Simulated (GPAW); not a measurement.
# CdTe: convergence and level of theory in optics, part 2 of 2

How far do the settings move the optical read-outs of CdTe? The cell comes from an older database entry, whose edges can differ from later determinations, mostly by under a per cent.

GPAW 26.7.0; DFT, LDA, plane-wave PAW (GPAW data sets), scalar-relativistic, RPA, optical limit.

So far, electronic dielectric constant ε∞, mean over x, y and z (by symmetry where fewer were run): step 3 (dielectric function, RPA) 9.47.

The database entry behind the starting cell differs from later determinations by our own check (an axis about 1.1 % short against later determinations), so it need not match the best structure at ambient conditions.

## Step 6: A changed input

In this try the input is made faulty on purpose, to show what that does.

Contents of df.py:

```python
from gpaw.response.df import DielectricFunction

df = DielectricFunction('full.gpw', frequencies={'type': 'nonlinear', 'domega0': 0.03, 'omega2': 8},
                        ecut=50,
                        eta=0.15,
                        nbands=19,
                        txt='df.txt')
for direction in ['w']:
    df.get_dielectric_function(xc='RPA', direction=direction, filename=f'df_{direction}.csv')
```

Command:

```console
> OMP_NUM_THREADS=1 python df.py
```

Numbers of over 12 decimals in the logs are rounded to 6 here.

Output:

```text
Using integrator: PointIntegrator
NonLinearFrequencyDescriptor(from 0.000 to 26.774 eV, 375 points)
Nonperiodic BCs:  [False False False]
Using integrator: PointIntegrator
NonLinearFrequencyDescriptor(from 0.000 to 26.774 eV, 375 points)
Nonperiodic BCs:  [False False False]

Calculating chi0 body with:
    Ground state adapter containing:
    Number of spins: 1
    Number of kpoints: 1728
    Number of irreducible kpoints: 72
    Number of completely occupied states: 9
    Number of partially occupied states: 9

    Linear response parametrization:
    q_c: [0.0, 0.0, 0.0]
    Number of frequency points: 375
    Planewave cutoff: 50.0
    Number of bands: 19
    Number of planewaves: 59
    Broadening (eta): 0.15

Integrating chi0 body.

Symmetries of q_c:
    Direct symmetries (Uq -> q): 24
    Indirect symmetries (TUq -> q): 24
In total 48 allowed symmetries.

72 groups of equivalent kpoints. 95.833333% reduction.

Integral kind: spectral function

Calculating chi0 optical extensions with:
    Ground state adapter containing:
    Number of spins: 1
    Number of kpoints: 1728
    Number of irreducible kpoints: 72
    Number of completely occupied states: 9
    Number of partially occupied states: 9

    Linear response parametrization:
    Number of frequency points: 375
    Planewave cutoff: 50.0
    Number of bands: 19
    Number of planewaves: 59
    Broadening (eta): 0.15
Integrating chi0 head and wings.

Symmetries of q_c:
    Direct symmetries (Uq -> q): 24
    Indirect symmetries (TUq -> q): 24
In total 48 allowed symmetries.

72 groups of equivalent kpoints. 95.833333% reduction.

Integral kind: spectral function wings

--- standard output ---
[traceback left out]
KeyError: 'w'
```

It took 7.6 s on 1 thread of Arm Neoverse V2, shared host; peak memory 0.28 GiB.

The run ended with an error.

The fault put into the input: a direction that is no axis.

The base run's input doesn't have this fault.

## Step 7: Fewer bands

Against step 3, at the same geometry, the band count changes.

How many empty bands does the window need?

Changes to df.py since step 6:

```diff
@@ -5,5 +5,5 @@
                         eta=0.15,
-                        nbands=19,
+                        nbands=12,
                         txt='df.txt')
-for direction in ['w']:
+for direction in ['x']:
     df.get_dielectric_function(xc='RPA', direction=direction, filename=f'df_{direction}.csv')
```

Command:

```console
> OMP_NUM_THREADS=1 python df.py
```

Output:

```text
Using integrator: PointIntegrator
NonLinearFrequencyDescriptor(from 0.000 to 20.311 eV, 331 points)
Nonperiodic BCs:  [False False False]
Using integrator: PointIntegrator
NonLinearFrequencyDescriptor(from 0.000 to 20.311 eV, 331 points)
Nonperiodic BCs:  [False False False]

Calculating chi0 body with:
    Ground state adapter containing:
    Number of spins: 1
    Number of kpoints: 1728
    Number of irreducible kpoints: 72
    Number of completely occupied states: 9
    Number of partially occupied states: 9

    Linear response parametrization:
    q_c: [0.0, 0.0, 0.0]
[...]
Calculating chi0 optical extensions with:
    Ground state adapter containing:
    Number of spins: 1
    Number of kpoints: 1728
    Number of irreducible kpoints: 72
    Number of completely occupied states: 9
    Number of partially occupied states: 9

    Linear response parametrization:
    Number of frequency points: 331
    Planewave cutoff: 50.0
    Number of bands: 12
    Number of planewaves: 59
    Broadening (eta): 0.15
Integrating chi0 head and wings.

Symmetries of q_c:
    Direct symmetries (Uq -> q): 24
    Indirect symmetries (TUq -> q): 24
In total 48 allowed symmetries.

72 groups of equivalent kpoints. 95.833333% reduction.

Integral kind: spectral function wings
```

Run time: 5.1 s. Hardware: 1 thread; peak memory 0.27 GiB.

Read-outs, printed or worked out from the files:

```
electronic dielectric constant ε∞, mean over x, y and z (by symmetry where fewer were run) : 9.186
```

The runs together. The Im ε by photon energy; read off at these points:

```
photon energy (eV)  base run  fewer bands
              0.00         0            0
              0.50      1.80         1.79
              0.62      2.68         2.67
              1.00      1.01         1.00
              1.50      1.96         1.94
              2.00      3.20         3.17
              2.50      6.41         6.36
              3.00      8.10         8.04
              3.50      6.23            -
              4.00      6.40            -
              4.42      12.9            -
              4.50      11.8            -
              4.84      10.7            -
              5.00      8.75            -
              5.50      5.27            -
              6.00      6.87            -
              6.50      4.46            -
              7.00      3.72            -
              7.50      3.01            -
              8.00      2.10            -
              8.50      1.80            -
              9.00      1.53            -
              9.50      1.36            -
             10.00      1.08            -
             10.50      1.08            -
```

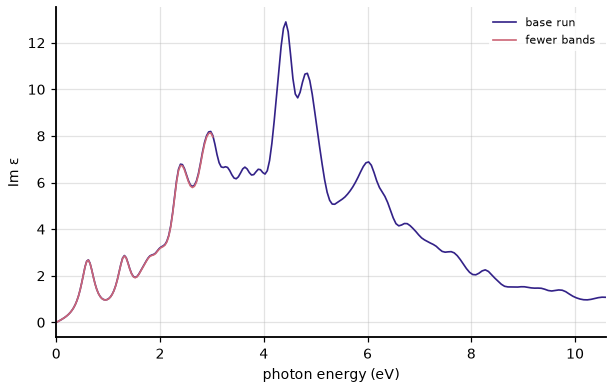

Im ε, plotted against photon energy.

ε∞ goes from 9.47 to 9.19, at about the same cost with the bands' step included (this step alone took 5.1 s, against 7.7 s).

## Step 8: Cost and result

Missteps, static runs and runs along another axis are left out of this table.

Times include the step that made the bands; memory is that of the last step alone.

Times are for 1 thread of Arm Neoverse V2, shared host. The runs compared:

```
no.                                     run  electronic dielectric constant ε∞, mean over x, y and z (by symmetry where fewer were run)  time  memory (GiB)
  1                dielectric function, RPA                                                                                       9.467  49 s          0.28
  2  bootstrap kernel with scissors of 1 eV                                                                                       7.973  49 s          0.28
  3                      broadening, 0.5 eV                                                                                       8.837  49 s          0.28
  4                             fewer bands                                                                                       9.186  47 s          0.27
```

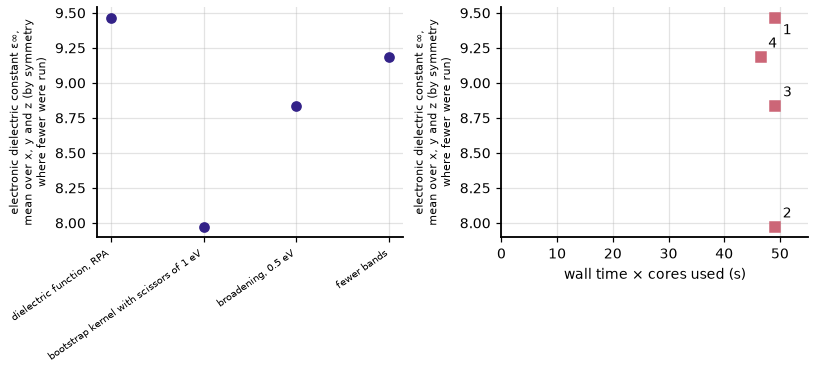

The series as plots; the last panel sets the first result against cost, with the runs numbered as in the table.

## Step 9: What came out

```json
{"electronic dielectric constant ε∞, mean over x, y and z (by symmetry where fewer were run) (RPA)": "9.47"}
```

**Reading.** ε∞, missteps apart, moves most in “bootstrap kernel with scissors of 1 eV” (-16 %), “broadening, 0.5 eV” (-7 %) and “fewer bands” (-3 %). On the mesh the gap is 0.61 eV and the least direct gap 0.61 eV. Across the runs of step 8 the electronic dielectric constant ε∞, mean over x, y and z (by symmetry where fewer were run) runs from 7.97 (bootstrap kernel with scissors of 1 eV) to 9.47 (dielectric function, RPA). In the base spectrum excitons and phonon-assisted transitions are missing; LDA gaps are as a rule too small, which pulls the onset down and ε∞ up. Long-range and bootstrap kernels model the attraction of electron and hole only roughly. Spin-orbit coupling is left out although heavy atoms are present. The curves end at 11 eV, about where the summed bands run out. In this version of GPAW the matrix elements of the optical limit are incomplete, which can lower ε − 1 by up to a tenth where first-row anions or d states rule, and shift it by more in d metals. In the base run the sum runs over mesh points 0.14 Å⁻¹ apart with no interpolation, so peaks are partly noise of the mesh; over so small a direct gap single mesh points weigh heavily, so ε∞, n and their changes from run to run can be far off. Besides steps told in other documents, this task had 2 runs with a known fault of program or setting; those not told in a step above aren't shown.

[Machine, clock and banner lines and Python warnings are left out of the logs.]

[Logs are printed without paths, hosts, clocks, repeated set-up lines and the standing remarks that a program may print on its own settings, such as how far it seeks lower states.]

[Hosts, paths, dates, database ids (printed as entryN), source tags and the programs' standing remarks are cut or masked in the printed files.]
